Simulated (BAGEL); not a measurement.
# C2H5F (SMILES CCF): B3LYP/6-31G(d) (density fitting with qzvpp-jkfit, spherical functions)

What is the energy change on altering one bond length of C2H5F at B3LYP/6-31G* (density fitting with qzvpp-jkfit, spherical functions)? 

Program for the calculation: BAGEL 1.2.2.

12 further runs of the same task are left out: 12 set aside as unsound or not needed.

**What was measured.**

NIST CCCBDB quotes, for the gas: dipole moment 1.96 D.

How close the calculation comes is told below.

### 1 Starting point

C2H5F: 8 atoms, total charge 0, spin state singlet. As SMILES, `CCF`. The shape is that of a PBE0-D4/def2-TZVP optimisation.

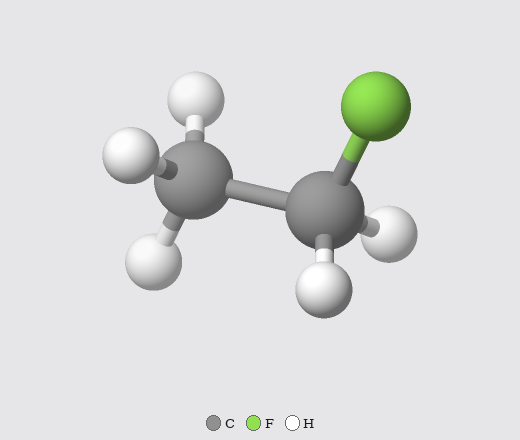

Viewed from a chosen angle; carbon grey, fluorine green, hydrogen white.

### 2 A single-point energy at B3LYP/6-31G(d) (density fitting with qzvpp-jkfit, spherical functions)

Input file input.json:

```json
{ "bagel" : [

{
  "title" : "molecule",
  "basis" : "6-31gs.json",
  "df_basis" : "qzvpp-jkfit",
  "angstrom" : true,
  "geometry" : [
    { "atom" : "C", "xyz" : [      -0.431700,       0.566900,      -0.264600 ] },
    { "atom" : "C", "xyz" : [       0.378400,      -0.599100,       0.230500 ] },
    { "atom" : "F", "xyz" : [       1.663300,      -0.186400,       0.546500 ] },
    { "atom" : "H", "xyz" : [      -1.443900,       0.237400,      -0.512600 ] },
    { "atom" : "H", "xyz" : [       0.018600,       0.998500,      -1.160400 ] },
    { "atom" : "H", "xyz" : [      -0.500300,       1.343000,       0.499800 ] },
    { "atom" : "H", "xyz" : [       0.464000,      -1.381500,      -0.529800 ] },
    { "atom" : "H", "xyz" : [      -0.056300,      -1.036000,       1.134800 ] }
  ]
},

{
  "title" : "ks",
  "xc_func" : "b3lyp"
},

{
  "title" : "print",
  "file" : "orbitals.molden",
  "orbitals" : true
}

]}
```

The basis set 6-31G* is read from a file made from the Basis Set Exchange's data (not shown).

On the command line:

```bash
$ BAGEL_NUM_THREADS=1 BAGEL input.json > input.out
```

The program printed:

```text
* using 1 threads per process

  ===============================================================
  ===============================================================

  *** Geometry ***

  { "atom" : "C", "xyz" : [     -0.815795,      1.071286,     -0.500022 ] },
  { "atom" : "C", "xyz" : [      0.715072,     -1.132135,      0.435582 ] },
  { "atom" : "F", "xyz" : [      3.143181,     -0.352245,      1.032735 ] },
  { "atom" : "H", "xyz" : [     -2.728576,      0.448621,     -0.968674 ] },
  { "atom" : "H", "xyz" : [      0.035149,      1.886892,     -2.192838 ] },
  { "atom" : "H", "xyz" : [     -0.945430,      2.537902,      0.944485 ] },
  { "atom" : "H", "xyz" : [      0.876833,     -2.610657,     -1.001177 ] },
  { "atom" : "H", "xyz" : [     -0.106392,     -1.957756,      2.144461 ] },

  Number of auxiliary basis functions:      317

  Since a DF basis is specified, we compute 2- and 3-index integrals:
    o Being stored without compression. Storage requirement is 0.007 GB

  Number of basis functions:       52
  Number of electrons      :       26

    * METHOD: MOLECULE                             0.13

  *** Kohn-Sham DFT ***

    * Removing 13974 points whose weight is below 1.00e-10
    * Grid points: 105274

  === Nuclear Repulsion ===
    79.4159691191

       - DIIS with orbital gradients will be used.

  === KS iteration (b3lyp / 6-31gs.json) ===
      0       -157.32447664          0.18180145           0.31
      1       -138.00478643          0.16275272           0.25
      2       -142.71861324          0.27152974           0.30
      3       -157.47380950          0.20182403           0.25
      4       -170.44884745          0.18398620           0.25
      5       -167.27115992          0.17708919           0.25
      6       -170.29031310          0.19279869           0.25
      7       -126.83809848          0.24217926           0.25
      8       -177.37607622          0.08030724           0.26
      9       -178.87066612          0.02944208           0.25
     10       -178.95769581          0.02182175           0.26
     11       -179.04348686          0.00675995           0.25
     12       -179.04768108          0.00536635           0.28
     13       -179.05362329          0.00049384           0.27
     14       -179.05366690          0.00005902           0.25
     15       -179.05366746          0.00000929           0.25
     16       -179.05366748          0.00000260           0.25
     17       -179.05366748          0.00000067           0.25
     18       -179.05366748          0.00000021           0.25
     19       -179.05366748          0.00000008           0.25
     20       -179.05366748          0.00000002           0.25
     21       -179.05366748          0.00000000           0.25
    * SCF iteration converged.

    * Permanent dipole moment:
           (    0.634490,     0.127466,     0.171879) a.u.

    * METHOD: KS                                   6.27

    * METHOD: PRINT                                0.01

  ===============================================================
```

It took 6.9 s on 1 thread of Intel Xeon Platinum 8259CL at 2.50GHz (Skylake/Cascade Lake), shared host; peak memory 0.27 GiB.

### 3 The distorted shape

Input file dft.json:

```json
{ "bagel" : [

{
  "title" : "molecule",
  "basis" : "6-31gs.json",
  "df_basis" : "qzvpp-jkfit",
  "angstrom" : true,
  "geometry" : [
    { "atom" : "C", "xyz" : [      -0.656833,       0.351117,       0.183265 ] },
    { "atom" : "C", "xyz" : [       0.153267,      -0.814883,       0.678365 ] },
    { "atom" : "F", "xyz" : [       1.438167,      -0.402183,       0.994365 ] },
    { "atom" : "H", "xyz" : [      -1.669033,       0.021617,      -0.064735 ] },
    { "atom" : "H", "xyz" : [       0.018600,       0.998500,      -1.160400 ] },
    { "atom" : "H", "xyz" : [      -0.725433,       1.127217,       0.947665 ] },
    { "atom" : "H", "xyz" : [       0.238867,      -1.597283,      -0.081935 ] },
    { "atom" : "H", "xyz" : [      -0.281433,      -1.251783,       1.582665 ] }
  ]
},

{
  "title" : "ks",
  "xc_func" : "b3lyp"
},

{
  "title" : "print",
  "file" : "orbitals.molden",
  "orbitals" : true
}

]}
```

The basis set 6-31G* is read from a file made from the Basis Set Exchange's data (not shown).

On the command line:

```bash
$ BAGEL_NUM_THREADS=1 BAGEL dft.json > dft.out
```

The program printed:

```text
* using 1 threads per process

  ===============================================================
  ===============================================================

  *** Geometry ***

  { "atom" : "C", "xyz" : [     -1.241234,      0.663515,      0.346321 ] },
  { "atom" : "C", "xyz" : [      0.289633,     -1.539906,      1.281924 ] },
  { "atom" : "F", "xyz" : [      2.717742,     -0.760016,      1.879078 ] },
  { "atom" : "H", "xyz" : [     -3.154015,      0.040850,     -0.122331 ] },
  { "atom" : "H", "xyz" : [      0.035149,      1.886892,     -2.192838 ] },
  { "atom" : "H", "xyz" : [     -1.370870,      2.130131,      1.790827 ] },
  { "atom" : "H", "xyz" : [      0.451393,     -3.018427,     -0.154835 ] },
  { "atom" : "H", "xyz" : [     -0.531831,     -2.365527,      2.990803 ] },

  Number of auxiliary basis functions:      317

  Since a DF basis is specified, we compute 2- and 3-index integrals:
    o Being stored without compression. Storage requirement is 0.007 GB

  Number of basis functions:       52
  Number of electrons      :       26

    * METHOD: MOLECULE                             0.14

  *** Kohn-Sham DFT ***

    * Removing 13305 points whose weight is below 1.00e-10
    * Grid points: 105943

  === Nuclear Repulsion ===
    77.8494679285

       - DIIS with orbital gradients will be used.

  === KS iteration (b3lyp / 6-31gs.json) ===
      0       -157.41206770          0.18063430           0.29
      1       -138.97734292          0.15208698           0.26
      2       -143.78429999          0.26255610           0.32
      3       -157.34192954          0.19793627           0.25
      4       -167.22140299          0.18515326           0.27
      5       -168.72785842          0.17674396           0.27
      6       -169.43550519          0.17702252           0.29
      7       -128.79219727          0.24567711           0.33
      8       -178.08686759          0.06045586           0.26
      9       -178.71425394          0.03426316           0.31
     10       -178.93452303          0.01460897           0.27
     11       -178.97666870          0.00367757           0.26
     12       -178.97872920          0.00203506           0.26
     13       -178.97956068          0.00043056           0.26
     14       -178.97959329          0.00005729           0.27
     15       -178.97959398          0.00002199           0.28
     16       -178.97959405          0.00001072           0.26
     17       -178.97959408          0.00000069           0.26
     18       -178.97959408          0.00000013           0.26
     19       -178.97959408          0.00000004           0.26
     20       -178.97959408          0.00000002           0.25
     21       -178.97959408          0.00000000           0.26
    * SCF iteration converged.

    * Permanent dipole moment:
           (    0.704982,     0.254160,    -0.030359) a.u.

    * METHOD: KS                                   6.60

    * METHOD: PRINT                                0.01

  ===============================================================
```

Run time: 7.2 s. Hardware: 1 thread of Intel Xeon Platinum 8259CL at 2.50GHz (Skylake/Cascade Lake), shared host; peak memory 0.27 GiB.

### 4 What came out

At B3LYP/6-31G* (density fitting with qzvpp-jkfit, spherical functions):

| quantity | value |
| --- | --- |
| first shape: total energy | -179.05367 Eh |
| first shape: dipole moment | 1.70 D |
| first shape: HOMO energy | -8.72 eV |
| first shape: LUMO energy | 2.79 eV |
| first shape: HOMO–LUMO gap | 11.51 eV |
| distorted shape: total energy | -178.97959 Eh |
| distorted shape: dipole moment | 1.91 D |
| distorted shape: HOMO energy | -8.32 eV |
| distorted shape: LUMO energy | -0.07 eV |
| distorted shape: HOMO–LUMO gap | 8.25 eV |
| energy change with the C1–H5 bond stretched from 1.092 to 1.637 Å | 2.016 eV |

With the C1–H5 bond stretched from 1.092 to 1.637 Å the energy rises by 2.02 eV (194 kJ/mol). The first shape isn't relaxed at this level, so the change isn't measured from a minimum. The measured dipole moment is 1.96 D (NIST CCCBDB); the computed value is 0.26 D (13 %) too low.
